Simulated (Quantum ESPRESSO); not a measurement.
# Bands of BiClO along high-symmetry lines

BiClO, tetragonal, space group P4/nmm (No. 129), with a = 3.886 Å and c = 7.349 Å. The plot shows bands computed with PBEsol in Quantum ESPRESSO (a plane-wave cutoff of 1034 eV). Dots are the computed points. Zero is the top of the valence band.

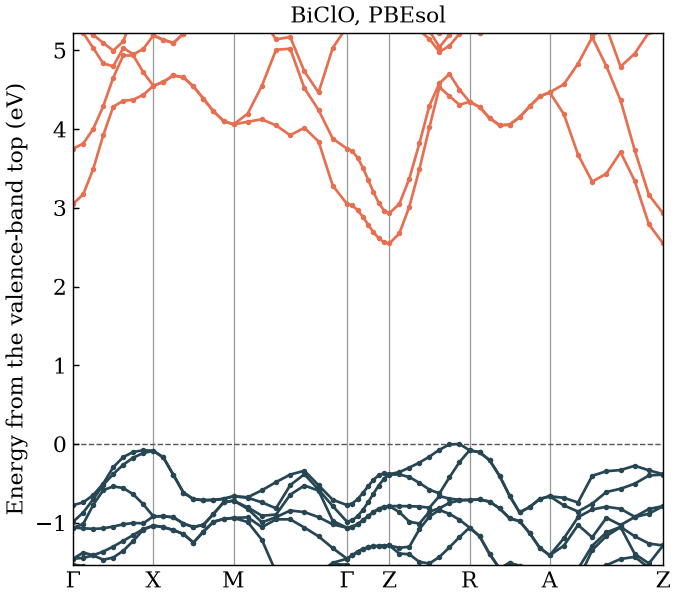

Along this path the valence-band top lies between R and Z (about 13 % of the way from R) and the conduction-band bottom at Z. That makes an indirect gap of 2.55 eV. Vertical transitions start at 2.93 eV, at Z. Gaps from PBEsol tend to fall short of measured ones, often by a third or more. Spin–orbit coupling is left out; with Bi in the crystal it would split and shift some of these bands, gaps included.

Wall times in the study that this comes from, which may hold more runs than are used here (Quantum ESPRESSO's pw.x, PBEsol, BiClO, 6 atoms, cutoff 76 Ry), all on 4 MPI ranks of Arm Neoverse V2, shared host:

| run | k-mesh | wall time |
| --- | --- | --- |
| SCF | 6×6×4 | 56 s |
| bands at fixed density | – | 27 s |

Each time is that of one step. Some steps read the files of earlier runs, which need not all be listed here.

[This study's Quantum ESPRESSO runs used version 7.5.]
